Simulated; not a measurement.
**Pt: geometry relaxation**

The run: geometry relaxation of Pt (I4/mmm, 2 atoms in the cell). Method and program: DFT PBE, scalar-relativistic, plane waves, PAW, no spin polarisation.

The structure derives from a Materials Project entry. It belongs to a series of runs on one base structure; here: film's bulk on the substrate's plane, third vector and atoms relaxed. Figures and captions count atoms from 1; the log counts them from 0 in places.

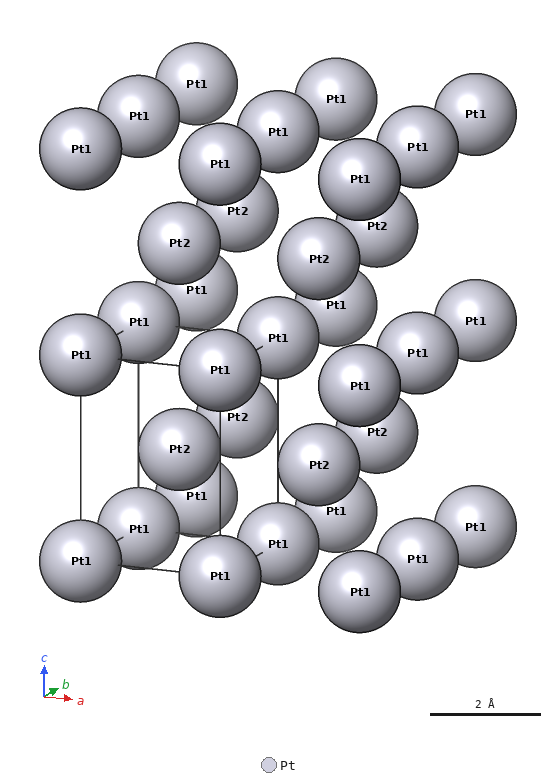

**Figure 1.** The input geometry (spheres-only view of the reduced cell, repeated 2 × 2 × 2, seen slightly off an axis; atoms are numbered from 1 in the order of the input).

### Input
```yaml
crystal:
  lattice:
    - [3.8482933217, 0.0, 0.0]
    - [0.0, 3.8482933217, 0.0]
    - [-1.9241466609, 0.0, 2.0608332067]
  atoms:
    - { symbol: Pt, position: [0.0, 0.0, 0.0] }
    - { symbol: Pt, position: [0.5, 0.5, 0.0] }
basis:
  ecutwfc: 420
kpoints:
  mp_grid: { grid: [9, 9, 17] }
hamiltonian:
  xc: pbe
scf:
  occupations: { method: gaussian, width: 0.1 }
output:
  forces: true
  stress: true
  eigenvalues: true
relax:
  adjacent_minimum: "off"
  f_tol: 0.01
  max_steps: 50
  cell: { fix: [a, b, gamma], stress_tol: 0.1 }
```

Launched with:
```bash
dft run input.yaml --threads 4 --pin off --max-ram 8192MiB --backend cpu --events-out ev --progress --plain --runs-dir out
```

### The program's output
```
Warning: crystal.symmetry: narrowed to the stabiliser of the k-point mesh — unitary ops 16 → 8; excluded 8 operations that carry a point of the 9×9×17 mesh (shift [0, 0, 0]) off the mesh (the run samples exactly the mesh kpoints.mp_grid names, as under crystal.symmetry.detect: false, and its converged state has the mesh's symmetry, not the crystal's; ε∞, the Born charges and the force constants of a linear response (`dielectric:` by the response, `phonons.method: dfpt`) are averaged over those of the crystal's operations that the state keeps within a tolerance, where `mesh_tensors`, `unaveraged_element` or `gamma_mean_max_change_ev_ang2` stands beside them; a row that `dielectric.field_direction` solves alone is averaged likewise, with nothing beside; a Γ-centred mesh of equal divisions is mapped onto itself by every operation and keeps the whole group, as does a half-shifted one under kpoints.further_shifts: images)
Engine: dft, x86_64-unknown-linux-gnu
Pseudopotentials: kind: paw
Pseudopotential: Pt, paw, valence charge 18, recommended cutoff 420 eV (normal), Pt.paw
Functional definition: PBE
  parameter kappa = 0.804
  parameter beta = 0.06672455060314922
  exchange = pbe_x(kappa = kappa, mu = beta*pi^2/3)
  correlation = pbe_c(beta = beta)
Crystal: 2 atoms, lattice volume = 30.520 Å³
Basis set: ecut = 420 eV, 597 PW (Γ), exchange–correlation on 54×54×40 points (8 copies of the dense FFT grid, shifted against one another)
Bands: 22, of which v1, the nominal top of the filled ones, is band 18 counted from 1 (17 counted from 0)
Symmetry: 8 space group operations
k-points: 385 of 1377
Non-local potential: Pt, projectors of the file, l = 0: 3, l = 1: 2, l = 2: 2, l = 3: 1
PAW form: soft (Blöchl's): semilocal exchange-correlation on the pseudo side does not see the compensation charge
PAW one-centre angular grid: Pt, 590 points (default); XC on 64 Gauss nodes
Initial density: superposition of atomic densities (neutral atoms: chi_scale 0, normalization atom), corrected by the library's trained network
Initial wavefunctions: pseudopotential atomic-orbital guess
Functional: x = pbe(κ = 0.804, μ = 0.2195149727645171), c = pbe(β = 0.06672455060314922)
SCF iter   1: F=—  HF=-25045.984095 eV  |F-HF|=—  |Δ(HF+E_count)|=         —  Δρ=3.43e-3  dr2=7.00e-4  ethr=1.77e-3  ⟨swp⟩=5.0  Hψ=32703  notcnv=0
preconditioner: auto → Kerker (q_TF=auto, 2.804 Å⁻¹)  [metal: Δε(μ)=0.005 eV  Ē_g=9.268 eV  σ=0.100 eV  W_gap=0.03  n_scr=14 (ndim 8)  ℏωp=30.1 eV  f_vac=0.000  D(μ)=3.78/eV (n_scr^D=48)]
SCF iter   2: F=—  HF=-25045.986422 eV  |F-HF|=—  |Δ(HF+E_count)|=   2.33e-3  Δρ=1.82e-3  dr2=1.92e-4  ethr=1.94e-6  ⟨swp⟩=2.6  Hψ=18347  notcnv=0
SCF iter   3: F=—  HF=-25045.986769 eV  |F-HF|=—  |Δ(HF+E_count)|=   3.47e-4  Δρ=1.91e-4  dr2=2.60e-6  ethr=5.35e-7  ⟨swp⟩=2.1  Hψ=12612  notcnv=0
SCF iter   4: F=—  HF=-25045.986770 eV  |F-HF|=—  |Δ(HF+E_count)|=   1.44e-6  Δρ=4.10e-5  dr2=1.54e-7  ethr=7.22e-9  ⟨swp⟩=2.4  Hψ=13516  notcnv=0
iter 5 did not close the SCF: its close was put off for the readings that it lacked (scf_convergence_deferred on its scf_iter line)
SCF iter   5: F=-25045.986771 eV  HF=-25045.986771 eV  |F-HF|=2.39e-9  |Δ(HF+E_count)|=   2.55e-7  Δρ=5.72e-6  dr2=5.09e-9  ethr=4.28e-10  ⟨swp⟩=2.0  Hψ=12260  notcnv=0
SCF iter   6: F=-25045.986771 eV  HF=-25045.986771 eV  |F-HF|=1.86e-10  |Δ(HF+E_count)|=   2.97e-9  Δρ=1.65e-6  dr2=5.85e-10  ethr=1.41e-11  ⟨swp⟩=1.9  Hψ=27095  notcnv=0
SCF 1 converged in 6 iterations: F = -25045.986771 eV  dr2 = 5.85e-10
  greatest PAW one-centre occupation: 1.000 electrons in one spin orbital (limit 2), on the Pt atom at site 1 (counted from 0), in its partial waves of l = 0
relax step   1: F+E_penalty+E_count = -25045.98677067 eV  Δ(F+E_penalty+E_count) = +0.000e0 eV  max|allowed force component| = 4.812e-29 eV/Å  Δτ_max = 0.0000 Å  P = +7.244 GPa  Ω = 30.520 Å³  fix = [a, b, gamma]  reactions: a +10.245, b +10.236 GPa  (6 SCF iters, dr2 threshold 1.00e-7 eV, accepted)
Crystal: 2 atoms, lattice volume = 30.746 Å³
Initial density: handed on by an earlier stage of this run
Initial wavefunctions: those handed on with the density
iter 1 solved again at ethr=5.12e-7 eV; its pass at ethr=3.10e-3 eV (dr2=1.84e-4 eV) is discarded
SCF iter   1: F=—  HF=-25045.986830 eV  |F-HF|=—  |Δ(HF+E_count)|=         —  Δρ=1.40e-3  dr2=1.95e-4  ethr=5.12e-7  ⟨swp⟩=2.1  Hψ=48746  notcnv=0
preconditioner: auto → Kerker (q_TF=auto, 2.801 Å⁻¹)  [metal: Δε(μ)=0.002 eV  Ē_g=9.202 eV  σ=0.100 eV  W_gap=0.01  n_scr=14 (ndim 8)  ℏωp=29.9 eV  f_vac=0.000  D(μ)=3.93/eV (n_scr^D=56)]
SCF iter   2: F=—  HF=-25045.986797 eV  |F-HF|=—  |Δ(HF+E_count)|=   3.32e-5  Δρ=7.24e-4  dr2=5.35e-5  ethr=5.12e-7  ⟨swp⟩=1.0  Hψ=8470  notcnv=0
SCF iter   3: F=—  HF=-25045.986787 eV  |F-HF|=—  |Δ(HF+E_count)|=   9.88e-6  Δρ=7.60e-5  dr2=9.87e-7  ethr=1.49e-7  ⟨swp⟩=2.3  Hψ=12388  notcnv=0
iter 4 did not close the SCF: its close was put off for the readings that it lacked (scf_convergence_deferred on its scf_iter line)
SCF iter   4: F=-25045.986787 eV  HF=-25045.986787 eV  |F-HF|=9.54e-9  |Δ(HF+E_count)|=   3.76e-8  Δρ=1.35e-5  dr2=2.39e-8  ethr=2.74e-9  ⟨swp⟩=2.5  Hψ=11958  notcnv=0
iter 5 did not close the SCF: its close was put off for the readings that it lacked (scf_convergence_deferred on its scf_iter line)
SCF iter   5: F=-25045.986787 eV  HF=-25045.986787 eV  |F-HF|=4.47e-10  |Δ(HF+E_count)|=   1.03e-8  Δρ=3.12e-6  dr2=2.15e-9  ethr=6.65e-11  ⟨swp⟩=2.2  Hψ=13979  notcnv=0
SCF iter   6: F=-25045.986787 eV  HF=-25045.986787 eV  |F-HF|=2.55e-11  |Δ(HF+E_count)|=  6.04e-10  Δρ=7.39e-7  dr2=1.28e-10  ethr=5.98e-12  ⟨swp⟩=1.0  Hψ=22215  notcnv=0
SCF 2 converged in 6 iterations: F = -25045.986787 eV  dr2 = 1.28e-10
relax step   2: F+E_penalty+E_count = -25045.98678723 eV  Δ(F+E_penalty+E_count) = -1.656e-5 eV  max|allowed force component| = 7.415e-29 eV/Å  Δτ_max = 0.0000 Å  P = +5.343 GPa  Ω = 30.746 Å³  energy of the carried Pulay correction = -1.043e-4 eV  fix = [a, b, gamma]  reactions: a +8.526, b +8.562 GPa  (6 SCF iters, dr2 threshold 2.00e-7 eV, accepted)
Crystal: 2 atoms, lattice volume = 30.642 Å³
iter 1 solved again at ethr=2.58e-7 eV; its pass at ethr=3.10e-3 eV (dr2=9.28e-5 eV) is discarded
SCF iter   1: F=—  HF=-25045.987195 eV  |F-HF|=—  |Δ(HF+E_count)|=         —  Δρ=6.38e-4  dr2=4.04e-5  ethr=2.58e-7  ⟨swp⟩=2.3  Hψ=41149  notcnv=0
preconditioner: auto → Kerker (q_TF=auto, 2.803 Å⁻¹)  [metal: Δε(μ)=0.004 eV  Ē_g=9.230 eV  σ=0.100 eV  W_gap=0.03  n_scr=14 (ndim 8)  ℏωp=30.0 eV  f_vac=0.000  D(μ)=3.86/eV (n_scr^D=56)]
SCF iter   2: F=—  HF=-25045.987188 eV  |F-HF|=—  |Δ(HF+E_count)|=   7.19e-6  Δρ=3.30e-4  dr2=1.10e-5  ethr=1.12e-7  ⟨swp⟩=1.0  Hψ=8470  notcnv=0
SCF iter   3: F=—  HF=-25045.987186 eV  |F-HF|=—  |Δ(HF+E_count)|=   2.26e-6  Δρ=3.48e-5  dr2=2.71e-7  ethr=3.05e-8  ⟨swp⟩=1.9  Hψ=11621  notcnv=0
iter 4 did not close the SCF: its close was put off for the readings that it lacked (scf_convergence_deferred on its scf_iter line)
SCF iter   4: F=-25045.987186 eV  HF=-25045.987186 eV  |F-HF|=1.57e-9  |Δ(HF+E_count)|=   3.11e-8  Δρ=9.06e-6  dr2=1.21e-8  ethr=7.53e-10  ⟨swp⟩=2.2  Hψ=11824  notcnv=0
iter 5 did not close the SCF: its close was put off for the readings that it lacked (scf_convergence_deferred on its scf_iter line)
SCF iter   5: F=-25045.987186 eV  HF=-25045.987186 eV  |F-HF|=1.86e-10  |Δ(HF+E_count)|=   2.62e-9  Δρ=1.74e-6  dr2=5.43e-10  ethr=3.36e-11  ⟨swp⟩=2.5  Hψ=12318  notcnv=0
SCF iter   6: F=-25045.987186 eV  HF=-25045.987186 eV  |F-HF|=3.64e-12  |Δ(HF+E_count)|=  2.18e-10  Δρ=3.57e-7  dr2=3.11e-11  ethr=1.51e-12  ⟨swp⟩=1.0  Hψ=23181  notcnv=0
SCF 3 converged in 6 iterations: F = -25045.987186 eV  dr2 = 3.11e-11
relax step   3: F+E_penalty+E_count = -25045.98718596 eV  Δ(F+E_penalty+E_count) = -3.987e-4 eV  max|allowed force component| = 1.854e-29 eV/Å  Δτ_max = 0.0000 Å  P = +6.198 GPa  Ω = 30.642 Å³  energy of the carried Pulay correction = -5.674e-5 eV  fix = [a, b, gamma]  reactions: a +9.300, b +9.319 GPa  (6 SCF iters, dr2 threshold 2.00e-7 eV, accepted)
Initial wavefunctions: pseudopotential atomic-orbital guess (no wavefunctions were taken with the density)
iter 1 solved again at ethr=5.70e-9 eV; its pass at ethr=3.10e-3 eV (dr2=2.05e-6 eV) is discarded
SCF iter   1: F=—  HF=-25045.987238 eV  |F-HF|=—  |Δ(HF+E_count)|=         —  Δρ=5.76e-5  dr2=2.94e-8  ethr=5.70e-9  ⟨swp⟩=3.7  Hψ=59521  notcnv=0
preconditioner: auto → Kerker (q_TF=auto, 2.803 Å⁻¹)  [metal: Δε(μ)=0.003 eV  Ē_g=9.230 eV  σ=0.100 eV  W_gap=0.02  n_scr=14 (ndim 8)  ℏωp=30.0 eV  f_vac=0.000  D(μ)=3.87/eV (n_scr^D=56)]
SCF iter   2: F=—  HF=-25045.987240 eV  |F-HF|=—  |Δ(HF+E_count)|=   1.80e-6  Δρ=2.93e-5  dr2=7.44e-9  ethr=8.17e-11  ⟨swp⟩=1.8  Hψ=10623  notcnv=0
iter 3 did not close the SCF: its close was put off for the readings that it lacked (scf_convergence_deferred on its scf_iter line)
SCF iter   3: F=-25045.987240 eV  HF=-25045.987240 eV  |F-HF|=1.42e-10  |Δ(HF+E_count)|=   5.86e-7  Δρ=6.04e-7  dr2=2.36e-11  ethr=2.07e-11  ⟨swp⟩=1.2  Hψ=9841  notcnv=0
iter 4 did not close the SCF: its close was put off for the readings that it lacked (scf_convergence_deferred on its scf_iter line)
SCF iter   4: F=-25045.987240 eV  HF=-25045.987240 eV  |F-HF|=7.28e-12  |Δ(HF+E_count)|=  1.31e-10  Δρ=6.84e-8  dr2=1.13e-12  ethr=1.00e-12  ⟨swp⟩=1.0  Hψ=8470  notcnv=0
iter 5 did not close the SCF: its close was put off for the readings that it lacked (scf_convergence_deferred on its scf_iter line)
SCF iter   5: F=-25045.987240 eV  HF=-25045.987240 eV  |F-HF|=7.28e-12  |Δ(HF+E_count)|=    0.00e0  Δρ=2.71e-8  dr2=1.69e-13  ethr=1.00e-12  ⟨swp⟩=1.0  Hψ=8470  notcnv=0
iter 6 did not close the SCF: its close was put off for the readings that it lacked (scf_convergence_deferred on its scf_iter line)
SCF iter   6: F=-25045.987240 eV  HF=-25045.987240 eV  |F-HF|=7.28e-12  |Δ(HF+E_count)|=  1.46e-11  Δρ=9.47e-9  dr2=2.40e-14  ethr=1.00e-12  ⟨swp⟩=1.0  Hψ=8470  notcnv=0
SCF iter   7: F=-25045.987240 eV  HF=-25045.987240 eV  |F-HF|=7.28e-12  |Δ(HF+E_count)|=  7.28e-12  Δρ=1.80e-9  dr2=7.55e-16  ethr=1.00e-12  ⟨swp⟩=1.0  Hψ=18485  notcnv=0
SCF 4 converged in 7 iterations: F = -25045.987240 eV  dr2 = 7.55e-16
relax step   4: F+E_penalty+E_count = -25045.98724020 eV  Δ(F+E_penalty+E_count) = -5.424e-5 eV  max|allowed force component| = 8.677e-30 eV/Å  Δτ_max = 0.0000 Å  P = +6.197 GPa  Ω = 30.642 Å³  fix = [a, b, gamma]  reactions: a +9.299, b +9.318 GPa  stress off target by 4.53e-2 GPa on what of the cell is left free  SCF on the basis re-selected at this cell (its energy is not comparable with the rows above)  (7 SCF iters)
```

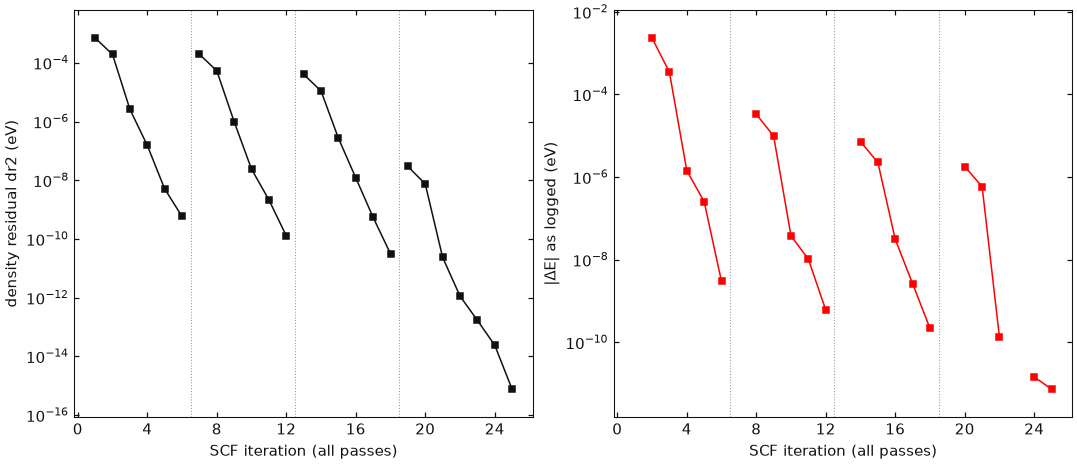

**Figure 2.** Convergence of the self-consistent field: density residual dr2 and size of the energy change against the SCF iteration. The dotted lines part the SCF passes of the relaxation: geometry steps, rejected trials and re-solves on a re-selected basis. The passes take 6, 6, 6 and 7 iterations.

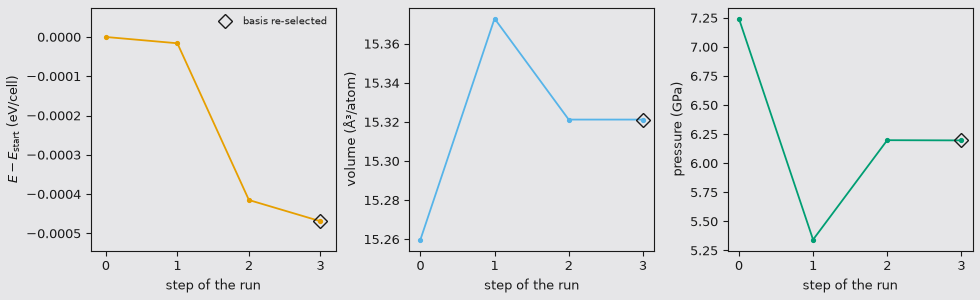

**Figure 3.** Progress of the relaxation, step by step (the first geometry is step 0 here and step 1 in the log). No atom moves by more than 0.005 Å relative to the cell. The energy falls by 0.4 meV per cell of the calculation in 2 geometry steps. All forces vanish by symmetry, so only the cell relaxes. Pressure: 7.24 GPa at the start and 6.20 GPa at the end. A last SCF at the same geometry on a re-selected plane-wave basis shifts the energy by −0.1 meV per cell of the calculation.

```
basis re-selected at this cell: Δ(F+E_penalty+E_count) = -5.424e-5 eV, ΔP = -0.002 GPa vs the last step (what re-selecting the basis moved, of the pressure what is left beyond the Pulay correction that the steps carried, after the strain that the cell walked since its last selection, with what the two solves' SCF thresholds leave and, on support functions, any second-order correction that the steps lacked; it is no measure of the basis error at this ecutwfc). This SCF's stress stands 4.53e-2 GPa from its target on what of the cell is left free (relax.cell.stress_tol is 1.00e-1 GPa) and its largest allowed force component is 8.68e-30 eV/Å (relax.f_tol is 1.00e-2 eV/Å): within both
SCF converged after 7 iterations
Free energy (F): -25045.987240 eV
Harris-Foulkes:  -25045.987240 eV  (|F-HF|=7.28e-12)
Internal energy: -25045.967896 eV  (E = F + TS)
E sigma→0 (E₀):  -25045.977568 eV
Entropy (-TS):   -0.019344 eV (-9.672 meV/atom)
Fermi energy:    22.893887 eV
--- Per-component energies (eV) ---
  E_band       = -271.244949
  E_kinetic    = 1275.844239
  E_local      = -2965.843081  (includes V_loc(G=0)·N_el)
  E_nonlocal   = 399.695312
  E_hartree    = 1101.021132
  E_xc         = -523.873022
  E_vxc        = -606.114382  (∫ρ·V_xc dr)
  E_paw        = -18907.982887  (= ΣΔE_a)
  E_vpaw       = -576.869701  (= ΣTr[D̂ρ^β])
  E_aug_tail   = 0.000400  (compensation charges beyond the density's cutoff)
  E_ewald      = -5424.829990
  E_smearing   = -0.019344  (= −TS)
  E_closure    = 0.000000  (closes the sum)
  Σ components = -25045.987240   (vs F -25045.987240, Δ=0.00e0)
--- Forces (eV/Å), atoms counted from 1 ---
  atom   1  Pt     0.00000000     0.00000000    -0.00000000
  atom   2  Pt    -0.00000000     0.00000000    -0.00000000
  max |Σ_I F_I| component: 1.74e-29 eV/Å
--- Stress (GPa, compression-positive) ---
        9.298812      -0.000000       0.031702
       -0.000000       9.318008      -0.000000
        0.031702      -0.000000      -0.026996
  P = ⅓ Tr σ = 6.1966 GPa (61.966 kbar)
--- Band table (eV; the first three rows and the last of 385) ---
  k-point 0: bands = ["-75.5212", "-75.4753", "-29.9598", "-29.7554", "-29.6829", "-29.5411", "-29.5183", "-29.5171", "12.8628", "16.0285", "16.4857", "18.6650", "19.5307", "19.5320", "20.7763", "21.8059", "22.8333", "23.0170", "23.7965", "25.2005", "32.3009", "33.6569"]
  k-point 1: bands = ["-75.5201", "-75.4753", "-29.9530", "-29.7623", "-29.6830", "-29.5550", "-29.5227", "-29.5216", "13.0292", "16.1423", "16.6013", "18.5718", "19.6220", "19.6234", "20.6523", "21.8428", "22.2423", "22.6108", "23.7967", "26.0605", "31.8604", "33.9283"]
  k-point 2: bands = ["-75.5168", "-75.4753", "-29.9336", "-29.7822", "-29.6836", "-29.5946", "-29.5354", "-29.5343", "13.5138", "16.4573", "16.9456", "18.3142", "19.8923", "19.8937", "20.3203", "20.9953", "21.9495", "22.0300", "23.7972", "27.5532", "31.2776", "33.4033"]
  k-point 384: bands = ["-75.4918", "-75.4894", "-29.9570", "-29.9427", "-29.6428", "-29.6267", "-29.5667", "-29.5528", "15.8514", "16.0530", "18.7156", "18.8083", "19.6812", "19.7062", "20.7459", "20.7690", "22.3475", "22.6877", "23.4626", "24.4597", "29.3151", "30.4700"]
--- Relaxed structure (3 steps of the walk, 3 accepted, 1 SCFs on fresh bases) ---
  F+E_penalty+E_count = -25045.98724020 eV   max|allowed force component| = 8.677e-30 eV/Å   (the final SCF, on the basis selected at the relaxed cell)
  cell:  # Å, volume = 30.6425 Å³
    - [3.8482931296790284, 1.036588122609887e-26, 0.001215691560626749]
    - [1.0397177862542819e-26, 3.8482933217, -2.5799244298777008e-18]
    - [-1.9234955392718125, -1.381597895836079e-18, 2.068521579246777]
  atoms:
    - { symbol: Pt, position: [0.0, 0.0, 0.0] }
    - { symbol: Pt, position: [0.49999999999999994, 0.49999999999999994, 0.0] }
```

### Trajectory as extended XYZ (Å, eV, eV/Å), 4 frames, from step=1 to step=4
```
2
Lattice="3.8483 0.0000 0.0000 0.0000 3.8483 0.0000 -1.9241 0.0000 2.0608" Properties=species:S:1:pos:R:3:forces:R:3 step=1 energy=-25045.98677 pressure_GPa=7.24
Pt    0.0000    0.0000    0.0000    0.0000   0.0000   0.0000
Pt    1.9241    1.9241    0.0000    0.0000   0.0000   0.0000
2
Lattice="3.8483 0.0000 0.0012 0.0000 3.8483 0.0000 -1.9235 0.0000 2.0755" Properties=species:S:1:pos:R:3:forces:R:3 step=2 energy=-25045.98679 pressure_GPa=5.34
Pt    0.0000    0.0000    0.0000    0.0000   0.0000   0.0000
Pt    1.9241    1.9241    0.0006    0.0000   0.0000   0.0000
2
Lattice="3.8483 0.0000 0.0012 0.0000 3.8483 0.0000 -1.9235 0.0000 2.0685" Properties=species:S:1:pos:R:3:forces:R:3 step=3 energy=-25045.98719 pressure_GPa=6.20
Pt    0.0000    0.0000    0.0000    0.0000   0.0000   0.0000
Pt    1.9241    1.9241    0.0006    0.0000   0.0000   0.0000
2
Lattice="3.8483 0.0000 0.0012 0.0000 3.8483 0.0000 -1.9235 0.0000 2.0685" Properties=species:S:1:pos:R:3:forces:R:3 step=4 energy=-25045.98724 pressure_GPa=6.20
Pt    0.0000    0.0000    0.0000    0.0000   0.0000   0.0000
Pt    1.9241    1.9241    0.0006    0.0000   0.0000   0.0000
```

### Key numbers

```tsv
quantity	value
outcome	converged
space group (tolerance 0.01 Å)	I4/mmm (139)
electrons treated	36
free energy	−25045.9872 eV
Fermi energy	22.894 eV
gap on the k-point mesh	none (metallic)
pressure	6.20 GPa
final volume	30.64 Å³
largest force (length of the vector) at the end	under 0.001 eV/Å
final cell	a = 3.848 Å, b = 3.848 Å, c = 2.825 Å, α = 90.00°, β = 132.90°, γ = 90.00°
hardware	4 threads of Intel Xeon @ 2.90GHz (Ice Lake), 192 GiB of memory available, shared host
wall time	12 s (CPU time 46 s)
peak memory	0.57 GiB
```

### Notes

The program warns: the k-point mesh lowers the symmetry that the run can use. Spin–orbit coupling is left out, which matters for Pt.
